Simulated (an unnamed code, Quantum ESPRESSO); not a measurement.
# NaHO (R3m): zone-centre phonons, part 2 of 3

Which modes does NaHO (R3m) have at the zone centre?

Quantum ESPRESSO 7.5; DFT LDA, scalar-relativistic, plane waves, GBRV ultrasoft pseudopotentials.

So far. Step 2 (A probe with smearing): A gap of 3.1 eV opens on this mesh, so the crystal is taken as an insulator; the start stands at -3.7 GPa. Step 4 (Ground state): The cell stands at 0.070 GPa, close enough for phonons. The relaxed cell has a = 3.661, c = 7.155 Å (conventional setting).

**5. Linear response at Γ**

At q = 0 one unit cell holds all displacements; symmetry groups them into irreducible representations that are solved one by one. The response to a field gives ε∞ and the Born charges, which polar modes need.

The input, ph.in:

```
phonons
&inputph
   prefix = 'x'
   outdir = './tmp'
   fildyn = 'g.dyn'
   tr2_ph = 1.0d-18
   epsil = .true.
/
0.000000000 0.000000000 0.000000000
```

The run is started by

```console
OMP_NUM_THREADS=1 mpirun -n 4 ph.x -nk 4 -in ph.in > ph.out
```

What it wrote:

```text
[banners, grids, parts of the stress and lines that vanish by symmetry left out]
[banner, memory and clock lines left out]
Program PHONON v.7.5

     ./tmp/x.save/

     IMPORTANT: XC functional enforced from input :
     Exchange-correlation= PZ
                           (   1   1   0   0   0   0   0)
     Any further DFT definition will be discarded
     Please, verify this is what you really want

     G-vector sticks info

     Check: negative core charge=   -0.000003
     Reading collected, re-writing distributed wavefunctions in ./tmp/

     Number and degeneracy of irreps per q-point
       N         xq(1)         xq(2)         xq(3)   N irreps
       1   0.000000000   0.000000000   0.000000000       6
        1   1   1   2   2   2

     Calculation of q =    0.0000000   0.0000000   0.0000000

     phonons

     bravais-lattice index     =            0
     lattice parameter (alat)  =       6.0220  a.u.
     unit-cell volume          =     186.7793 (a.u.)^3
     number of atoms/cell      =            3
     number of atomic types    =            3
     kinetic-energy cut-off    =      45.0000  Ry
     charge density cut-off    =     270.0000  Ry
     convergence threshold     =      1.0E-18
     beta                      =       0.7000
     number of iterations used =            4
     Exchange-correlation= PZ
                           (   1   1   0   0   0   0   0)

     celldm(1)=    6.02196  celldm(2)=    0.00000  celldm(3)=    0.00000
     celldm(4)=    0.00000  celldm(5)=    0.00000  celldm(6)=    0.00000

     crystal axes: (cart. coord. in units of alat)
               a(1) = (  0.5744  0.3316  0.7484 )
               a(2) = ( -0.5744  0.3316  0.7484 )
               a(3) = (  0.0000 -0.6632  0.7484 )

     reciprocal axes: (cart. coord. in units 2 pi/alat)
               b(1) = (  0.8705  0.5026  0.4454 )
               b(2) = ( -0.8705  0.5026  0.4454 )
               b(3) = (  0.0000 -1.0052  0.4454 )

     Atoms inside the unit cell:

     Cartesian axes

     site n.  atom      mass           positions (alat units)
        1  Na     22.9898   tau(    1) = (   -0.00000   -0.00000    0.02390  )
        2  H       1.0080   tau(    2) = (   -0.00000   -0.00000    1.39237  )
        3  O      15.9990   tau(    3) = (   -0.00000   -0.00000    1.08318  )

     Computing dynamical matrix for
                    q = (   0.0000000   0.0000000   0.0000000 )

      7 Sym.Ops. (with q -> -q+G )

     G cutoff =  248.0159  (  13991 G-vectors)     FFT grid: ( 32, 32, 32)
     G cutoff =  165.3439  (   7651 G-vectors)  smooth grid: ( 25, 25, 25)
     number of k points=    32
                       cart. coord. in units 2pi/alat
        k(    1) = (   0.0000000   0.0000000   0.0000000), wk =   0.0092593
        k(    2) = (   0.0000000  -0.1675327   0.0742301), wk =   0.0555556
        k(    3) = (   0.0000000  -0.3350653   0.1484601), wk =   0.0555556
        [... further k-points left out ...]

     PseudoPot. # 1 for Na read from file:
     ./pseudo/Na.upf
     Pseudo is Ultrasoft, Zval =  9.0
     Using radial grid of  819 points,  5 beta functions with:
                l(1) =   0
                l(2) =   0
                l(3) =   1
                l(4) =   1
                l(5) =   2
     Q(r) pseudized with  8 coefficients,  rinner =    1.250   1.250   1.250
                                                       1.250   1.250

     PseudoPot. # 2 for H  read from file:
     ./pseudo/H.upf
     Pseudo is Ultrasoft, Zval =  1.0
     Using radial grid of  615 points,  2 beta functions with:
                l(1) =   0
                l(2) =   0
     Q(r) pseudized with  8 coefficients,  rinner =    0.700

     PseudoPot. # 3 for O  read from file:
     ./pseudo/O.upf
     Pseudo is Ultrasoft + core correction, Zval =  6.0
     Using radial grid of  737 points,  5 beta functions with:
                l(1) =   0
                l(2) =   0
                l(3) =   1
                l(4) =   1
                l(5) =   2
     Q(r) pseudized with  8 coefficients,  rinner =    0.900   0.900   0.900
                                                       0.900   0.900

     Mode symmetry, C_3v (3m)   point group:

     Electric field:
     Dielectric constant
     Born effective charges as d Force / d E

     Atomic displacements:
     There are    6 irreducible representations

     Representation     1      1 modes -  To be done

     Representation     2      1 modes -  To be done

     Representation     3      1 modes -  To be done

     Representation     4      2 modes -  To be done

     Representation     5      2 modes -  To be done

     Representation     6      2 modes -  To be done

     Alpha used in Ewald sum =   2.7000

     Electric Fields Calculation

      thresh= 1.000E-02 alpha_mix =  0.700 |ddv_scf|^2 =  7.195E-08

      thresh= 2.682E-05 alpha_mix =  0.700 |ddv_scf|^2 =  4.274E-08

      thresh= 2.067E-05 alpha_mix =  0.700 |ddv_scf|^2 =  4.516E-09

      thresh= 6.720E-06 alpha_mix =  0.700 |ddv_scf|^2 =  1.327E-11

      thresh= 3.643E-07 alpha_mix =  0.700 |ddv_scf|^2 =  4.540E-13

      thresh= 6.738E-08 alpha_mix =  0.700 |ddv_scf|^2 =  2.181E-14

      thresh= 1.477E-08 alpha_mix =  0.700 |ddv_scf|^2 =  9.778E-16

      thresh= 3.127E-09 alpha_mix =  0.700 |ddv_scf|^2 =  1.232E-17

      thresh= 3.510E-10 alpha_mix =  0.700 |ddv_scf|^2 =  1.554E-18

      thresh= 1.247E-10 alpha_mix =  0.700 |ddv_scf|^2 =  7.026E-20

     End of electric fields calculation

          Dielectric constant in cartesian axis

          (       2.601073317      -0.000000000      -0.000000000 )
          (      -0.000000000       2.601073316      -0.000000000 )
          (      -0.000000000      -0.000000000       2.491772066 )

          Effective charges (d Force / dE) in cartesian axis without acoustic sum rule applied (asr)

           atom    1  Na    Mean Z*:        1.00264
      Ex  (        1.00280        0.00000       -0.00000 )
      Ey  (       -0.00000        1.00280        0.00000 )
      Ez  (       -0.00000        0.00000        1.00233 )
           atom    2  H     Mean Z*:        0.33619
      Ex  (        0.39495       -0.00000        0.00000 )
      Ey  (        0.00000        0.39495        0.00000 )
      Ez  (        0.00000        0.00000        0.21866 )
           atom    3  O     Mean Z*:       -1.33543
      Ex  (       -1.39341        0.00000        0.00000 )
      Ey  (       -0.00000       -1.39341        0.00000 )
      Ez  (        0.00000        0.00000       -1.21947 )

          Effective charges Sum: Mean:        0.00340
              0.00433       -0.00000       -0.00000
              0.00000        0.00433        0.00000
              0.00000        0.00000        0.00152

          Effective charges (d Force / dE) in cartesian axis with asr applied:
           atom    1  Na    Mean Z*:        1.00151
      E*x (        1.00135        0.00000       -0.00000 )
      E*y (        0.00000        1.00135        0.00000 )
      E*z (       -0.00000        0.00000        1.00182 )
           atom    2  H     Mean Z*:        0.33505
      E*x (        0.39350       -0.00000       -0.00000 )
      E*y (        0.00000        0.39350       -0.00000 )
      E*z (        0.00000       -0.00000        0.21815 )
           atom    3  O     Mean Z*:       -1.33656
      E*x (       -1.39486        0.00000        0.00000 )
      E*y (       -0.00000       -1.39486        0.00000 )
      E*z (        0.00000        0.00000       -1.21998 )

     Representation #   1 mode #   1

     Self-consistent Calculation

      thresh= 1.000E-02 alpha_mix =  0.700 |ddv_scf|^2 =  1.280E-05

      thresh= 3.578E-04 alpha_mix =  0.700 |ddv_scf|^2 =  2.227E-07

      thresh= 4.719E-05 alpha_mix =  0.700 |ddv_scf|^2 =  1.545E-07

      thresh= 3.931E-05 alpha_mix =  0.700 |ddv_scf|^2 =  3.085E-10

[...]
End of self-consistent calculation

     Convergence has been achieved

     Representation #   2 mode #   2

     Self-consistent Calculation

[...]
End of self-consistent calculation

     Convergence has been achieved

     Representation #   3 mode #   3

     Self-consistent Calculation

[...]
End of self-consistent calculation

     Convergence has been achieved

     Representation #   4 modes #   4   5

     Self-consistent Calculation

[...]
End of self-consistent calculation

     Convergence has been achieved

     Representation #   5 modes #   6   7

     Self-consistent Calculation

[...]
End of self-consistent calculation

     Convergence has been achieved

     Representation #   6 modes #   8   9

     Self-consistent Calculation

[...]
thresh= 2.938E-04 alpha_mix =  0.700 |ddv_scf|^2 =  1.078E-07

      thresh= 3.283E-05 alpha_mix =  0.700 |ddv_scf|^2 =  3.083E-10

      thresh= 1.756E-06 alpha_mix =  0.700 |ddv_scf|^2 =  1.380E-11

      thresh= 3.715E-07 alpha_mix =  0.700 |ddv_scf|^2 =  1.017E-13

      thresh= 3.189E-08 alpha_mix =  0.700 |ddv_scf|^2 =  2.053E-16

      thresh= 1.433E-09 alpha_mix =  0.700 |ddv_scf|^2 =  1.268E-17

      thresh= 3.560E-10 alpha_mix =  0.700 |ddv_scf|^2 =  6.669E-21

     End of self-consistent calculation

     Convergence has been achieved

     Number of q in the star =    1
     List of q in the star:
          1   0.000000000   0.000000000   0.000000000

          Dielectric constant in cartesian axis

          (       2.601073317      -0.000000000      -0.000000000 )
          (      -0.000000000       2.601073316      -0.000000000 )
          (      -0.000000000      -0.000000000       2.491772066 )

          Effective charges (d Force / dE) in cartesian axis without acoustic sum rule applied (asr)

           atom    1  Na    Mean Z*:        1.00264
      Ex  (        1.00280        0.00000       -0.00000 )
      Ey  (       -0.00000        1.00280        0.00000 )
      Ez  (       -0.00000        0.00000        1.00233 )
           atom    2  H     Mean Z*:        0.33619
      Ex  (        0.39495       -0.00000        0.00000 )
      Ey  (        0.00000        0.39495        0.00000 )
      Ez  (        0.00000        0.00000        0.21866 )
           atom    3  O     Mean Z*:       -1.33543
      Ex  (       -1.39341        0.00000        0.00000 )
      Ey  (       -0.00000       -1.39341        0.00000 )
      Ez  (        0.00000        0.00000       -1.21947 )

          Effective charges Sum: Mean:        0.00340
              0.00433       -0.00000       -0.00000
              0.00000        0.00433        0.00000
              0.00000        0.00000        0.00152

          Effective charges (d Force / dE) in cartesian axis with asr applied:
           atom    1  Na    Mean Z*:        1.00151
      E*x (        1.00135        0.00000       -0.00000 )
      E*y (        0.00000        1.00135        0.00000 )
      E*z (       -0.00000        0.00000        1.00182 )
           atom    2  H     Mean Z*:        0.33505
      E*x (        0.39350       -0.00000       -0.00000 )
      E*y (        0.00000        0.39350       -0.00000 )
      E*z (        0.00000       -0.00000        0.21815 )
           atom    3  O     Mean Z*:       -1.33656
      E*x (       -1.39486        0.00000        0.00000 )
      E*y (       -0.00000       -1.39486        0.00000 )
      E*z (        0.00000        0.00000       -1.21998 )

     Diagonalizing the dynamical matrix

     q = (    0.000000000   0.000000000   0.000000000 )

 **************************************************************************
     freq (    1) =      -0.427698 [THz] =     -14.266466 [cm-1]
     freq (    2) =      -0.427698 [THz] =     -14.266466 [cm-1]
     freq (    3) =      -0.192034 [THz] =      -6.405577 [cm-1]
     freq (    4) =       5.105696 [THz] =     170.307680 [cm-1]
     freq (    5) =       7.246641 [THz] =     241.721918 [cm-1]
     freq (    6) =       7.246641 [THz] =     241.721918 [cm-1]
     freq (    7) =      22.711619 [THz] =     757.578070 [cm-1]
     freq (    8) =      22.711619 [THz] =     757.578070 [cm-1]
     freq (    9) =     111.093458 [THz] =    3705.678878 [cm-1]
 **************************************************************************

     Mode symmetry, C_3v (3m)   point group:

     freq (   1-   2) =        -14.3  [cm-1]   --> E    L_3        I+R
     freq (   3-   3) =         -6.4  [cm-1]   --> A_1  L_1        I+R
     freq (   4-   4) =        170.3  [cm-1]   --> A_1  L_1        I+R
     freq (   5-   6) =        241.7  [cm-1]   --> E    L_3        I+R
     freq (   7-   8) =        757.6  [cm-1]   --> E    L_3        I+R
     freq (   9-   9) =       3705.7  [cm-1]   --> A_1  L_1        I+R
```

This step gave:

```yaml
miss_of_the_charge_sum_rule: 0.004340 e
largest_acoustic_frequency_at_the_zone_centre_before_the_sum_rule: -14.27 cm⁻¹
highest_optical_zone_centre_mode_no_lo_to_term: 3706 cm⁻¹
lowest_optical_zone_centre_mode: 170.3 cm⁻¹
mean_high_frequency_dielectric_constant: 2.565
largest_born_charge_in_size_third_of_the_trace: 1.335 e
```

Born charge (rows field, columns displacement), before the sum rule (e), principal values of the symmetric part by kind of site:

```
atom  atoms with these values    low  middle   high   mean
 Na1                        1   1.00    1.00   1.00   1.00
  H2                        1   0.22    0.40   0.40   0.34
  O3                        1  -1.39   -1.39  -1.22  -1.34
```

In full for Na1:

```
1.00 0.00 0.00
0.00 1.00 0.00
0.00 0.00 1.00
```

High-frequency dielectric tensor:

```
2.60 0.00 0.00
0.00 2.60 0.00
0.00 0.00 2.49
```

The acoustic modes at Γ come out as far as 14.3 cm⁻¹ from zero, where they should vanish, a sizeable error of basis and grid; the Born charges miss their sum rule by 0.0043 e, which is good.

**6. Zone-centre analysis**

A rigid shift of the crystal must cost nothing, but grids and finite bases break this; the acoustic sum rule is imposed before the matrix is diagonalised again. With Born charges the intensities follow, and the static dielectric tensor.

The input, dynmat.in:

```
&input
   fildyn = 'g.dyn'
   asr = 'simple'
   fileig = 'dynmat.eig'
   lperm = .true.
/
```

The run is started by

```console
dynmat.x -in dynmat.in > dynmat.out
```

What it wrote:

```text
[banner, memory and clock lines left out]
Program DYNMAT v.7.5

     Reading Dynamical Matrix from file g.dyn
     ...Force constants read
     ...epsilon and Z* read
     A direction for q was not specified:TO-LO splitting will be absent

     Polarizability (A^3 units)
     multiply by 0.657226 for Clausius-Mossotti correction
         3.526416   -0.000000   -0.000000
        -0.000000    3.526416   -0.000000
        -0.000000   -0.000000    3.285676

     IR activities are in (D/A)^2/amu units

# mode   [cm-1]    [THz]      IR
    1     -0.00   -0.0000    0.0000
    2      0.00    0.0000    0.0000
    3      0.00    0.0000    0.0000
    4    170.51    5.1117    2.3654
    5    242.19    7.2606    4.4644
    6    242.19    7.2606    4.4644
    7    757.94   22.7225    2.8916
    8    757.94   22.7225    2.8916
    9   3705.64  111.0922    1.8773

Electronic dielectric permittivity tensor (relative, adimensional)
         2.601073   -0.000000   -0.000000
        -0.000000    2.601073   -0.000000
        -0.000000   -0.000000    2.491772

 ... with zone-center polar mode contributions
         8.854142    0.000000   -0.000000
         0.000000    8.854142    0.000000
        -0.000000    0.000000    8.771759

[end of the log left out, with the tail of the file of modes that dynmat.x writes under the same name]
```

Read from the output:

```
lowest optical zone-centre mode : 170.5 cm⁻¹
mean static dielectric constant : 8.827
```

Unit eigenvectors of the mass-weighted matrix after the sum rule; no LO-TO term. Modes at Γ, with each element's share of the kinetic energy:

```
mode  frequency (cm⁻¹)  symmetry  Na %  H %  O %
   1               0.0  acoustic    57    3   40
   2               0.0  acoustic    57    3   40
   3               0.0  acoustic    57    3   40
   4             170.5        A1    43    3   54
   5             242.2         E    39    1   60
   6             242.2         E    39    1   60
   7             757.9         E     3   96    0
   8             757.9         E     3   96    0
   9            3705.6        A1     0   94    6
```

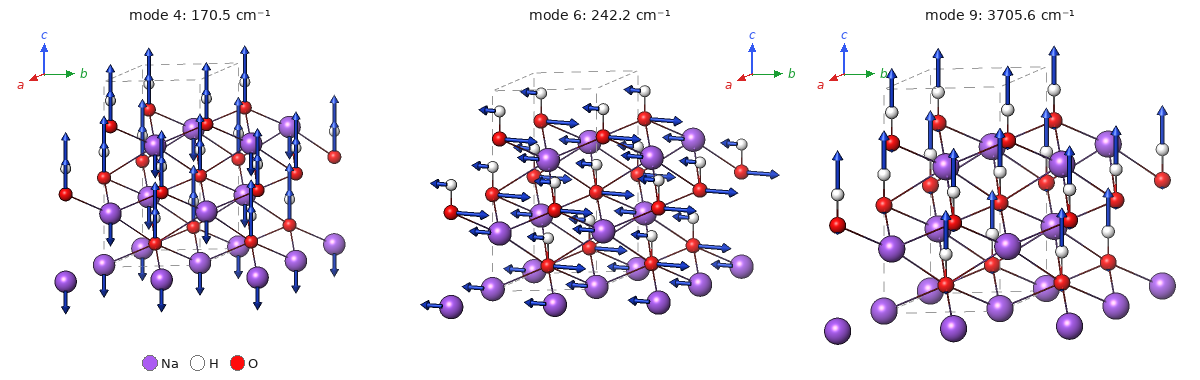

Displacement patterns of modes 4, 6 and 9 at Γ; arrows are exaggerated. Bonds to atoms that aren't drawn are left out. 2×2×1 conventional cells are drawn. Some periodic images of atoms are drawn too.

Degenerate modes summed, no LO-TO term. Lines of the infrared spectrum (strongest = 100):

```
position (cm⁻¹)  lines merged  label  IR intensity, relative
            171             1     A1                      26
            242             2      E                     100
            758             2      E                      65
           3706             1     A1                      21
```

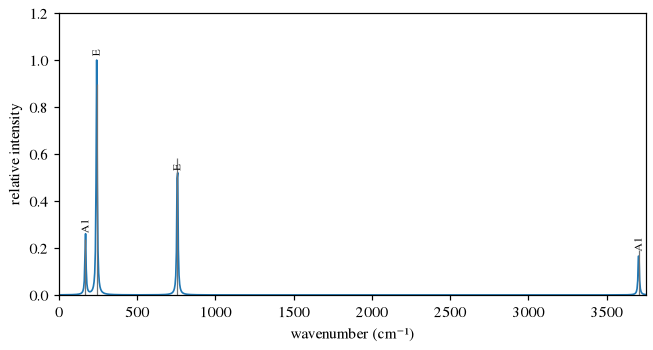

The infrared spectrum, broadened with Lorentzians of width 8 cm⁻¹; bars mark the lines.

Static dielectric tensor (ions relaxed, fixed cell):

```
8.85 0.00 0.00
0.00 8.85 0.00
0.00 0.00 8.77
```

The rule also moves an optical mode by 0.5 cm⁻¹.

**7. Sum rules set otherwise: a sum rule for molecules or wires on a crystal**

This rule also removes rotations, which suits wires and not a crystal; it is tried to see the harm.

The input, dynmat.in:

```
&input
   fildyn = 'g.dyn'
   asr = 'one-dim'
   fileig = 'dynmat.eig'
   lperm = .true.
/
```

The run is started by

```console
dynmat.x -in dynmat.in > dynmat.out
```

What it wrote:

```text
[banner, memory and clock lines left out]
Program DYNMAT v.7.5

     Reading Dynamical Matrix from file g.dyn
     ...Force constants read
     ...epsilon and Z* read
asr rotation axis in 1D system=    3
     Acoustic Sum Rule: || Z*(ASR) - Z*(orig)|| =    3.646590E-03
     Acoustic Sum Rule: ||dyn(ASR) - dyn(orig)||=    4.205120E-04
     A direction for q was not specified:TO-LO splitting will be absent

     Polarizability (A^3 units)
     multiply by 0.657226 for Clausius-Mossotti correction
         3.526416   -0.000000   -0.000000
        -0.000000    3.526416   -0.000000
        -0.000000   -0.000000    3.285676

     IR activities are in (D/A)^2/amu units

# mode   [cm-1]    [THz]      IR
    1     -0.00   -0.0000    0.0000
    2      0.00    0.0000    0.0000
    3      0.00    0.0000    0.0000
    4    170.55    5.1128    2.3654
    5    241.70    7.2460    4.4671
    6    241.70    7.2460    4.4671
    7    757.23   22.7011    2.8889
    8    757.23   22.7011    2.8889
    9   3705.62  111.0916    1.8773

Electronic dielectric permittivity tensor (relative, adimensional)
         2.601073   -0.000000   -0.000000
        -0.000000    2.601073   -0.000000
        -0.000000   -0.000000    2.491772

 ... with zone-center polar mode contributions
         8.881709    0.000000   -0.000000
         0.000000    8.881709    0.000000
        -0.000000    0.000000    8.769193

[end of the log left out, with the tail of the file of modes that dynmat.x writes under the same name]
```

The run ended normally, but on settings that are not sound.

The fault: a sum rule for molecules or wires on a crystal; here no optical mode moves by more than 0.8 cm⁻¹.

Zone-centre frequencies as printed; negative means imaginary. Modes:

```
mode  frequency (cm⁻¹)
   1                 0
   2                 0
   3                 0
   4             170.6
   5             241.7
   6             241.7
   7             757.2
   8             757.2
   9              3706
```

(Part 2 of 3 ends here.)

[Host names and launcher messages were left out of these logs when they were recorded.]

[Logs are printed without paths, hosts, clocks, repeated set-up lines and the standing remarks that a program may print on its own settings, such as how far it seeks lower states.]

[Hosts, paths, dates, database ids (printed as entryN), source tags and the programs' standing remarks are cut or masked in the printed files.]
